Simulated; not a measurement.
# Angle-resolved view of monolayer H-WTe2, part 3 of 3

Wanted: the bands by layer, the work function or ionisation potential, and valence spectra of monolayer H-WTe2. Spin–orbit coupling is left out of the bands unless a step names it.

DFT, LDA, plane-wave PAW, default files, scalar-relativistic.

So far, gap on the k-mesh (eV): step 2 (the crystal that the slab is cut from) 0.948.

### Step 4. Bands by layer

The main run: bands along the zone's path, the projected DOS and the planar potential.

input.yaml

```yaml
crystal:
  lattice:
    - [3.5625255157, 0.0, 0.0]
    - [-1.7812627579, 3.0852375982, 0.0]
    - [0.0, 0.0, 18.5904768479]
  atoms:
    - { symbol: Te, position: [0.6666666667, 0.3333333333, 0.5945437446] }
    - { symbol: W, position: [0.3333333333, 0.6666666667, 0.5000106298] }
    - { symbol: Te, position: [0.6666666667, 0.3333333333, 0.4054786646] }
kpoints:
  mp_grid: { grid: [12, 12, 1] }
scf:
  occupations: { method: fermi_dirac, width: 0.02 }
  n_extra_bands: 8
hamiltonian:
  xc: lda
  pseudopotentials: { kind: paw }
output:
  forces: true
  write_potential: true
  volumetric_format: []
  efg: { contact_densities: true }
  dos:
    projected: true
    de: 0.05
    e_range: [-30, 12]
    method: { smearing: { sigma: 0.12, scheme: gaussian } }
  eigenstates:
    kpoints:
      - [0.33333333, 0.33333333, 0.0]
      - [0.31666667, 0.31666667, 0.0]
      - [0.3, 0.3, 0.0]
      - [0.28333333, 0.28333333, 0.0]
      - [0.26666667, 0.26666667, 0.0]
      - [0.25, 0.25, 0.0]
      # [... 40 more points ...]
      - [0.36666667, 0.26666667, 0.0]
      - [0.35, 0.3, 0.0]
    e_range: [-8.0, 6.0]
    unfold:
      supercell_matrix: [[1, 0, 0], [0, 1, 0], [0, 0, 1]]
      layers:
        axis: 3
        edges: [0.188268, 0.427583, 0.451733, 0.548267, 0.572417, 0.811732]
```

On the command line:

```sh
dft run input.yaml --threads 2 --pin off --max-ram 4096MiB --backend cpu --events-out ev --progress --plain --runs-dir out
```

Numbers of over 12 decimals in the logs are rounded to 6 here.

The log of the run:

```text
Warning: the atoms were moved onto the symmetric positions of the space group found under crystal.symmetry.tolerance 1.0e-5 (fractional; no operation is sought that the atoms, as they stand in a round, miss by more than twice it, and no atom is moved by as much as it), and the run uses the moved positions. Before a round's move an operation carried an atom to 1.42e-5 Å from where it should land, the largest such dist [...]
[...]
Crystal: 3 atoms, lattice volume = 204.332 Å³
Basis set: ecut = 420 eV, 3957 PW (Γ)
Bands: 31, of which v1, the nominal top of the filled ones, is band 23 counted from 1 (22 counted from 0)
Symmetry: 12 space group operations
[...]
k-points: 19 of 144 (time reversal used)
[...]
SCF iter   1: F=—  HF=-23784.327380 eV  |F-HF|=—  |Δ(HF+E_count)|=         —  Δρ=4.13e-3  dr2=2.63e-2  ethr=1.77e-3  ⟨swp⟩=10.3  Hψ=3186  notcnv=0
[...]
SCF iter   7: F=-23784.324346 eV  HF=-23784.324346 eV  |F-HF|=1.31e-8  |Δ(HF+E_count)|=   4.45e-7  Δρ=2.62e-6  dr2=1.87e-8  ethr=2.17e-10  ⟨swp⟩=18.8  Hψ=4848  notcnv=0
SCF 1 converged in 7 iterations: F = -23784.324346 eV  dr2 = 1.87e-8
[...]
SCF converged after 7 iterations
Free energy (F): -23784.324346 eV
[...]
Internal energy: -23784.324346 eV  (E = F + TS)
E sigma→0 (E₀):  -23784.324346 eV
Fermi energy:    1.823423 eV
[...]
--- Forces (eV/Å), atoms counted from 1 ---
  atom   1  Te    -0.00000000    -0.00000000     0.12441056
  atom   2  W      0.00000000     0.00000000     0.00000000
  atom   3  Te    -0.00000000    -0.00000000    -0.12441056
  max |Σ_I F_I| component: 7.86e-17 eV/Å
[...]
atom   1  Te V_zz =   -19.413574   η = 0.0000   by run symmetry: allowed
            electrostatic potential = -8639.855123 V   contact ρ = 1462958.027159 e/Å³
  atom   2  W  V_zz =   -22.596670   η = 0.0000   by run symmetry: allowed
            electrostatic potential = -14795.396530 V   contact ρ = 8788615.280528 e/Å³
  atom   3  Te V_zz =   -19.413574   η = 0.0000   by run symmetry: allowed
            electrostatic potential = -8639.855123 V   contact ρ = 1462958.027159 e/Å³
--- Band table (eV; the first three rows and the last of 19) ---
  k-point 0: bands = [... 19 lower, -0.3669, 0.3452, 0.3452, 1.0252, 4.4614, 4.4614, 4.7982, 4.7982, ... 4 higher]
  k-point 1: bands = [... 19 lower, -0.5538, 0.2009, 0.4555, 1.0014, 4.1218, 4.2291, 4.5917, 4.5954, ... 4 higher]
  k-point 2: bands = [... 19 lower, -0.3192, -0.1466, 0.4366, 0.8643, 3.4712, 3.7353, 4.1335, 4.8851, ... 4 higher]
  k-point 18: bands = [... 19 lower, -1.8186, -1.7003, -0.3541, 1.3521, 2.2948, 3.6585, 4.2664, 5.8492, ... 4 higher]
```

Elapsed: 20 s, on 2 threads of Arm Neoverse V2, shared host; peak memory 0.54 GiB.

This step gave:

| Quantity | Value |
| --- | --- |
| free energy | -23784.3243 eV |
| Fermi energy | 1.823 eV |
| symmetry operations | 12 |
| gap on the k-mesh | 0.9427 eV |
| share of occupied states in no projected shell | 0.0128 of the occupied states in the window |
| ionisation potential, upper face | 5.082 eV |
| upper vacuum level less the lowest empty level (Kohn–Sham affinity) | 4.139 eV |
| ionisation potential, lower face | 5.082 eV |

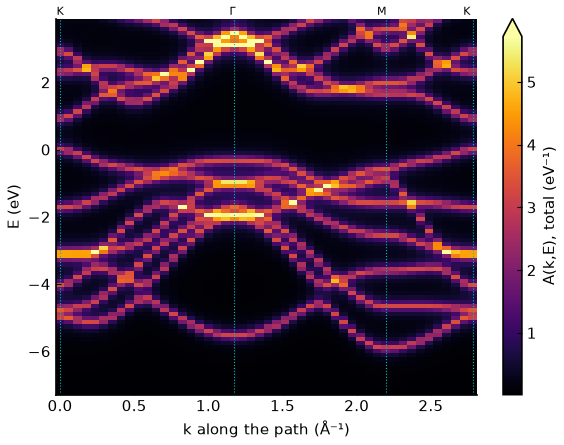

A(k,E), total over k along the path and E. Zero: valence-band maximum.

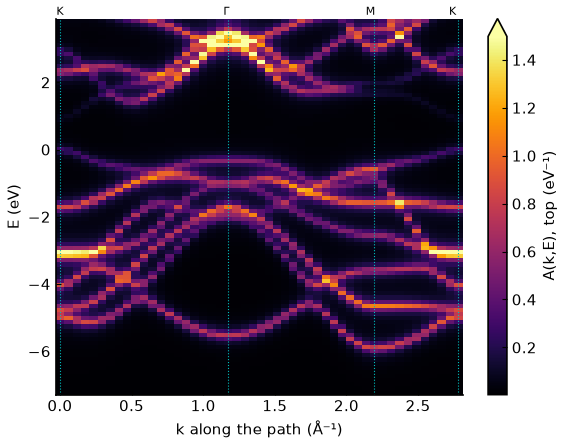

A(k,E), top over k along the path and E. Zero: valence-band maximum.

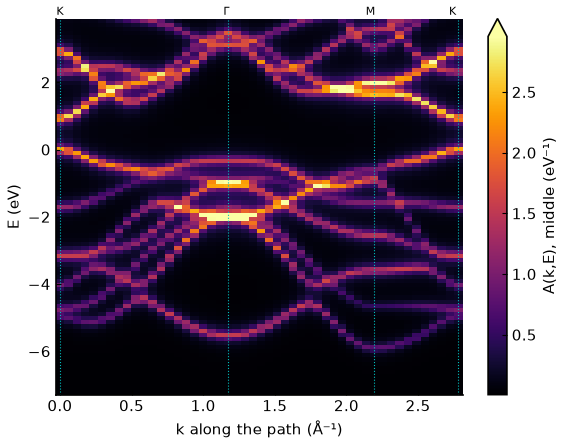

A(k,E), middle over k along the path and E. Zero: valence-band maximum.

Peaks of A(k,E) at the labelled points: for each region the eleven nearest the zero at most, each over 6 % of that point's highest, and the highest may be left out; weight and spread sum the levels within three half widths or 0.3 eV, so near peaks share levels. Peaks of the spectral function, the first 40 of 76 rows:

| point | weight on | E (eV) | A (1/eV) | weight near the peak | rms spread of levels (eV) |
| --- | --- | --- | --- | --- | --- |
| K | total | -4.97 | 3.739 | 2 | 0.118 |
| K | total | -4.75 | 3.76 | 2 | 0.118 |
| K | total | -4.05 | 3.356 | 1 | 0 |
| K | total | -3.13 | 4.801 | 2 | 0.059 |
| K | total | -1.71 | 3.247 | 1 | 0 |
| K | total | -0.01 | 3.231 | 1 | 0 |
| K | total | 0.95 | 3.238 | 1 | 0 |
| K | total | 2.31 | 3.307 | 1 | 0 |
| K | total | 2.91 | 3.313 | 1 | 0 |
| K | top | -4.97 | 1.009 | 0.513 | 0.118 |
| K | top | -4.75 | 0.918 | 0.513 | 0.118 |
| K | top | -4.05 | 0.883 | 0.263 | 0 |
| K | top | -3.07 | 1.575 | 0.626 | 0.058 |
| K | top | -1.71 | 0.837 | 0.258 | 0 |
| K | top | -0.01 | 0.302 | 0.092 | 0 |
| K | top | 2.31 | 0.787 | 0.243 | 0 |
| K | top | 2.91 | 0.319 | 0.091 | 0 |
| K | middle | -4.97 | 0.788 | 0.496 | 0.115 |
| K | middle | -4.75 | 1.077 | 0.496 | 0.115 |
| K | middle | -4.05 | 0.94 | 0.28 | 0 |
| K | middle | -3.17 | 1.573 | 0.527 | 0.041 |
| K | middle | -1.71 | 1.195 | 0.367 | 0 |
| K | middle | -0.01 | 2.466 | 0.767 | 0 |
| K | middle | 0.95 | 2.744 | 0.853 | 0 |
| K | middle | 2.31 | 1.565 | 0.464 | 0 |
| K | middle | 2.91 | 2.391 | 0.732 | 0 |
| Γ | total | -5.53 | 3.177 | 1 | 0 |
| Γ | total | -1.99 | 6.838 | 3 | 0.127 |
| Γ | total | -1.73 | 4.119 | 3 | 0.127 |
| Γ | total | -1.01 | 6.571 | 2 | 0 |
| Γ | total | -0.33 | 3.373 | 1 | 0 |
| Γ | total | 3.11 | 6.948 | 2 | 0 |
| Γ | total | 3.45 | 6.957 | 2 | 0 |
| Γ | top | -5.53 | 0.752 | 0.237 | 0 |
| Γ | top | -1.99 | 0.631 | 0.474 | 0.127 |
| Γ | top | -1.73 | 1.087 | 0.474 | 0.127 |
| Γ | top | -1.01 | 0.78 | 0.233 | 0 |
| Γ | top | -0.33 | 0.555 | 0.166 | 0 |
| Γ | top | 3.11 | 2.017 | 0.578 | 0 |
| Γ | top | 3.45 | 2.147 | 0.621 | 0 |

The DOS has structure finer than the step of the table below, so its rows give means over 2 eV, whole bins alone (the curve runs from -14.9 to 5.55 eV). Peaks (eV: height): total -1.6: 6.69, 1.9: 5.16, 2.4: 4.31, 3.9: 3.86; Te 5p -4.7: 2.12, -3.6: 2.22, -1.6: 3.91, -0.9: 2.03; W 5d -1.6: 2.40, -0.5: 2.36, 1.9: 3.57, 2.4: 2.18; Te 5s -11.5: 1.79, -11.1: 2.80; W 6s -5.3: 0.291, 3.4: 0.390, 4.3: 0.743, 5.4: 0.373.

* holds the states left over by the projection beside any projected weight of its own. DOS against E, zero at the valence-band maximum; means over each step; values in states/eV/cell:

```
E (eV)  total   Te 5p    W 5d   Te 5s     W 6s    W 6p*    Te 4d
   -12   1.17  0.0651  0.0516   0.917    0.126  0.00798   1.3e-4
   -10  0.805  0.0193   0.106   0.670  0.00521  0.00352   8.0e-5
    -8      0       0       0       0        0        0        0
    -6  0.603   0.388  0.0984  0.0282   0.0798  0.00822   3.7e-4
    -4   2.24    1.43   0.574   0.117   0.0788   0.0370  0.00117
    -2   2.88    1.66    1.10  0.0521   0.0174   0.0542  0.00165
     0   1.28   0.502   0.715  0.0145   0.0139   0.0356   5.9e-4
     2   2.71   0.842    1.61  0.0563   0.0678    0.137  0.00131
     4   2.02   0.747   0.538  0.0584    0.227    0.444   9.4e-4
```

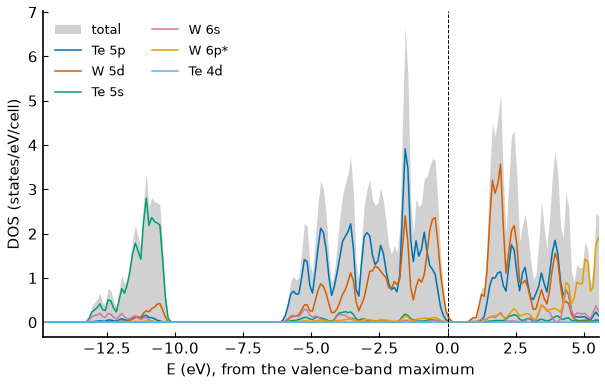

DOS against E.

This run's widths, added to any smearing of the DOS itself: Gaussian 0.2 eV, Lorentzian 0.2 eV plus 0.05 an eV of depth. Intensity against binding energy, zero at the valence-band maximum; values in % of the maximum within 13 eV:

```csv
binding energy (eV),21.2 eV,40.8 eV,250 eV,1486.7 eV,5950 eV
0,23.9,24.4,16.0,21.7,19.6
2,61.2,57.4,54.6,59.9,57.7
4,41.1,33.9,55.9,47.5,51.9
6,7.78,6.04,12.4,9.71,11.2
8,1.10,1.07,3.23,2.17,2.97
10,3.30,4.23,21.6,12.5,19.7
12,-,3.83,36.7,19.5,32.9
14,-,0.504,3.84,2.11,3.49
```

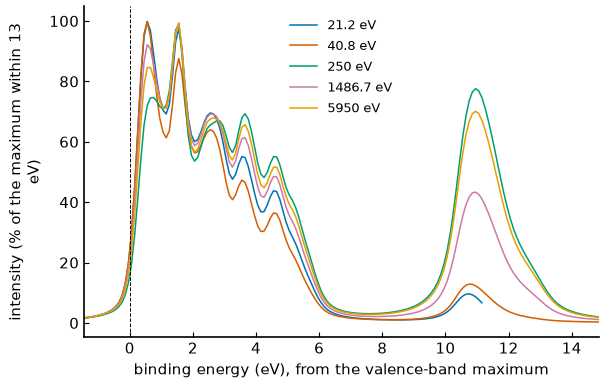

Intensity against binding energy.

Maxima picked by a test of local sharpness, so broad peaks and shoulders can be missing; peaks within 0.45 eV of a curve's cut are left out. Valence peaks, by row:

| photon energy (eV) | binding energy (eV) | height (% of the maximum within 13 eV) | main shell | its share (%) |
| --- | --- | --- | --- | --- |
| 21.2 | 10.73 | 9.648 | W 5d | 89.62 |
| 21.2 | 4.579 | 44.02 | W 5d | 60.84 |
| 21.2 | 3.579 | 55.4 | W 5d | 64.18 |
| 21.2 | 2.579 | 69.63 | W 5d | 73.84 |
| 21.2 | 1.529 | 97.83 | W 5d | 70.42 |
| 21.2 | 0.5787 | 100 | W 5d | 84.81 |
| 40.8 | 10.78 | 12.89 | W 5d | 77.94 |
| 40.8 | 4.579 | 36.62 | W 5d | 80.44 |
| 40.8 | 3.579 | 47.46 | W 5d | 82.41 |
| 40.8 | 2.579 | 64.03 | W 5d | 88.32 |
| 40.8 | 1.529 | 87.71 | W 5d | 86.39 |
| 40.8 | 0.5287 | 100 | W 5d | 94.15 |
| 250 | 10.98 | 77.63 | Te 5s | 91.66 |
| 250 | 4.579 | 55.4 | Te 5p | 69.49 |
| 250 | 3.629 | 69.37 | Te 5p | 64.51 |
| 250 | 2.829 | 67.12 | Te 5p | 65.33 |
| 250 | 1.529 | 100 | Te 5p | 64.56 |
| 250 | 0.7287 | 74.84 | Te 5p | 54.03 |
| 1487 | 10.93 | 43.39 | Te 5s | 79.62 |
| 1487 | 4.579 | 48.81 | Te 5p | 49.01 |
| 1487 | 3.629 | 61.64 | W 5d | 46.97 |
| 1487 | 2.579 | 69.3 | W 5d | 61.18 |
| 1487 | 1.529 | 100 | W 5d | 56.81 |
| 1487 | 0.5787 | 92.57 | W 5d | 75.54 |
| 5950 | 10.93 | 70.1 | Te 5s | 88.26 |
| 5950 | 4.629 | 51.91 | Te 5p | 55.35 |
| 5950 | 3.629 | 65.87 | Te 5p | 50.9 |
| 5950 | 2.679 | 67.85 | W 5d | 49.97 |
| 5950 | 1.529 | 100 | Te 5p | 48.37 |
| 5950 | 0.5787 | 85.2 | W 5d | 67.01 |

From the valence-band maximum. Planar mean, electrostatic potential against z:

| z (Å) | planar mean, electrostatic potential (eV) |
| --- | --- |
| 0 | 5.08 |
| 1 | 5.08 |
| 2 | 5.08 |
| 3 | 5.08 |
| 4 | 5.08 |
| 5 | 5.03 |
| 6 | 4.17 |
| 7 | -2.89 |
| 8 | -3.58 |
| 9 | -11.4 |
| 10 | -6.33 |
| 11 | 0.368 |
| 12 | 0.264 |
| 13 | 4.79 |
| 14 | 5.06 |
| 15 | 5.08 |
| 16 | 5.08 |
| 17 | 5.08 |
| 18 | 5.08 |

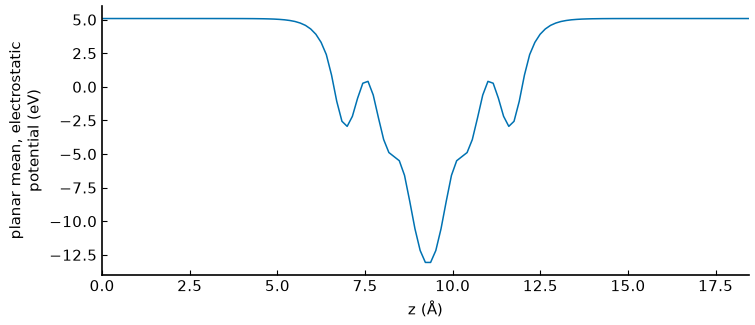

Planar mean, electrostatic potential against z.

Shapes are the site's partial DOS without matrix elements, which overweights lines from ligand s bands. Table of intensity, W L-beta5 by emission energy less the core level's binding energy, zero at the valence-band maximum; read off at these points:

| emission energy less the core level's binding energy (eV) | intensity, W L-beta5 (% of the unpolarised maximum) |
| --- | --- |
| -14.0 | 9.08 |
| -13.0 | 11.6 |
| -12.0 | 14.6 |
| -11.0 | 17.5 |
| -10.0 | 19.7 |
| -9.0 | 22.3 |
| -8.0 | 26.8 |
| -7.0 | 34.7 |
| -6.0 | 46.8 |
| -5.0 | 62.3 |
| -4.0 | 78.7 |
| -3.0 | 92.7 |
| -2.0 | 99.8 |
| -1.9 | 100.0 |
| -1.0 | 95.4 |
| 0.0 | 78.8 |
| 1.0 | 57.5 |

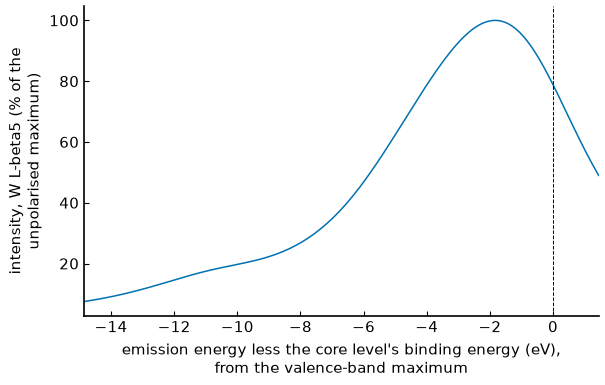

Intensity, W L-beta5, plotted against emission energy less the core level's binding energy.

Shapes are the site's partial DOS without matrix elements, which overweights lines from ligand s bands. Emission peaks, by row:

```csv
line,energy (eV),height (%)
W L-beta5,-1.829,100
```

The broadened DOS, unweighted empty DOS by E, zero at the valence-band maximum; read off at these points:

```csv
E (eV),"broadened DOS, unweighted empty DOS (states/eV/cell)"
0.000,1.6e-5
0.250,5.7e-4
0.500,0.0101
0.750,0.0675
1.000,0.312
1.250,1.05
1.500,2.56
1.750,3.85
1.846,3.98
2.000,3.80
2.250,3.45
2.500,3.13
2.750,2.39
3.000,1.78
3.250,1.66
3.500,2.07
3.750,2.60
3.946,2.87
4.000,2.84
4.250,2.46
4.500,1.85
4.750,1.40
```

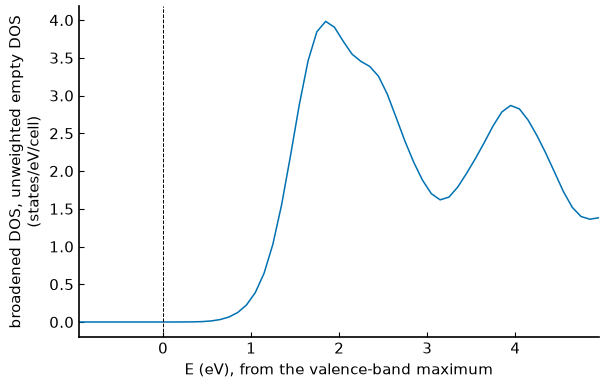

Broadened DOS, unweighted empty DOS against E.

The spectra weight each projected shell by its atomic cross section (Dirac–Hartree–Slater) and angular factor, for unpolarised light with the analyser at 54.7° from the beam. Broadening, on top of any smearing of the DOS itself: a Gaussian of 0.2 eV and a Lorentzian of 0.2 eV plus 0.05 times the binding energy (full widths), Fermi edge at 300 K. Each atom is damped by exp[−depth/(λ cos θ)], θ = 0° from the normal, λ from the universal curve. Curves are cut 10 eV under the photon energy, above any shell that the free atom's threshold puts out of reach, or at the lower edge of the window: 11.2 eV at 21.2 eV, 14.9 eV at 40.8 eV, 14.9 eV at 250 eV, 14.9 eV at 1486.7 eV and 14.9 eV at 5950 eV. A star in tables and legends marks shells that hold the states left over by the projection (1.3 % of the filled ones), a stand-in for orbitals that the files don't project on. Dipole terms alone, which is rough above 3 keV; no background, satellites or final-state effects.

Share of each shell in the spectrum's area (%), by photon energy:

```
shell  21.2 eV  40.8 eV  250 eV  1486.7 eV  5950 eV
Te 5s      0.2      1.9    33.4       19.0     29.9
Te 5p     28.0     12.3    43.6       31.7     33.6
 W 6s      0.0      0.1     1.4        1.0      1.9
 W 5d     71.6     85.6    21.1       47.8     34.3
```

Cross sections used, in Mb an electron:

```
shell  21.2 eV  40.8 eV  250 eV  1486.7 eV  5950 eV
Te 5s    0.034    0.053   0.014     8.4e-4   6.2e-5
Te 5p      1.4     0.15  0.0081     6.2e-4   3.1e-5
 W 6s    0.033    0.013  0.0033     2.4e-4   2.2e-5
 W 5d      5.5      1.7  0.0062     0.0015   4.8e-5
```

Regions along c: top from 10.6 to 15.1 Å, middle from 8.4 to 10.2 Å.

States with weight above 0.08 nearest the zero at K of the zone, within the window kept, -5.9 to 3.9 eV (levels that the program groups as degenerate share a row):

```
E (eV)  weight, total  weight, top  weight, middle
 -4.97           1.00         0.28            0.20
 -4.74           1.00         0.24            0.30
 -4.04           1.00         0.26            0.28
 -3.17           1.00         0.25            0.45
 -3.05           1.00         0.38            0.07
 -1.71           1.00         0.26            0.37
  0.00           1.00         0.09            0.77
  0.94           1.00         0.02            0.85
  2.31           1.00         0.24            0.46
  2.91           1.00         0.09            0.73
```

States with weight above 0.08 nearest the zero at Γ of the zone, within the window kept, -5.9 to 3.9 eV (levels that the program groups as degenerate share a row):

```
E (eV)  weight, total  weight, top  weight, middle
 -5.52           1.00         0.24            0.48
 -1.99           2.00         0.16            1.46
 -1.72           1.00         0.32            0.19
 -1.01           2.00         0.23            1.13
 -0.33           1.00         0.17            0.45
  3.11           2.00         0.58            0.53
  3.45           2.00         0.62            0.55
```

States with weight above 0.08 nearest the zero at M of the zone, within the window kept, -5.9 to 3.9 eV (levels that the program groups as degenerate share a row):

```csv
E (eV),"weight, total","weight, top","weight, middle"
-4.66,1.00,0.34,0.14
-3.59,1.00,0.22,0.49
-2.54,1.00,0.17,0.44
-1.59,1.00,0.29,0.30
-0.89,1.00,0.14,0.58
-0.60,1.00,0.29,0.23
1.67,1.00,0.04,0.87
2.00,1.00,0.03,0.86
3.04,1.00,0.28,0.33
3.58,1.00,0.21,0.41
```

The largest force component on a free atom is 0.124 eV/Å. The relaxation held a dispersion term that this run leaves out, so the two needn't agree; the term doesn't enter the levels.

### Step 5. What came out

| Property | Result |
| --- | --- |
| ionisation potential | 5.08 eV |
| electron affinity (Kohn–Sham) | 4.14 eV |

The valence top of monolayer H-WTe2 lies 5.08 eV below the vacuum and the lowest empty level 4.14 eV. The gap on the path is direct at K. At 21.2 eV the valence spectrum has its highest listed peaks within 10.8 eV at 0.6 eV (W 5d), 1.5 eV (W 5d), 2.6 eV (W 5d), 3.6 eV (W 5d) and 4.6 eV (W 5d). At 1486.7 eV the valence spectrum has its highest listed peaks within 13 eV at 0.6 eV (W 5d), 1.5 eV (W 5d), 2.6 eV (W 5d), 3.6 eV (mixed, W 5d leading) and 4.6 eV (mixed, Te 5p leading). The shell named is the one with most of the intensity, cross sections included, not always the one with most states there. In the main run, from 1486.7 eV towards hard X-rays the Te 5s share grows by 11 points, as its cross section falls more slowly with photon energy than those of the shells it gains on. The structure comes from a computed Materials Project entry, not from a measurement. This polytype is metastable: WTe2 sheets take the distorted T′ form. The in-plane lattice is the parent's, not this functional's own, and band edges are sensitive to such strain. Spin–orbit coupling is left out, which matters for the heavy atoms here. The affinity uses the Kohn–Sham gap, which is too small, so the true affinity is lower and the true ionisation potential usually higher.

[Logs are printed without paths, hosts, clocks, repeated set-up lines and the standing remarks that a program may print on its own settings, such as how far it seeks lower states.]

[Hosts, paths, dates, database ids (printed as entryN), source tags and the programs' standing remarks are cut or masked in the printed files.]

[Maps of the electrostatic potential energy from the program leave out the sawtooth potential of an applied field or a dipole correction, so their vacuum need not be flat; work functions include it.]
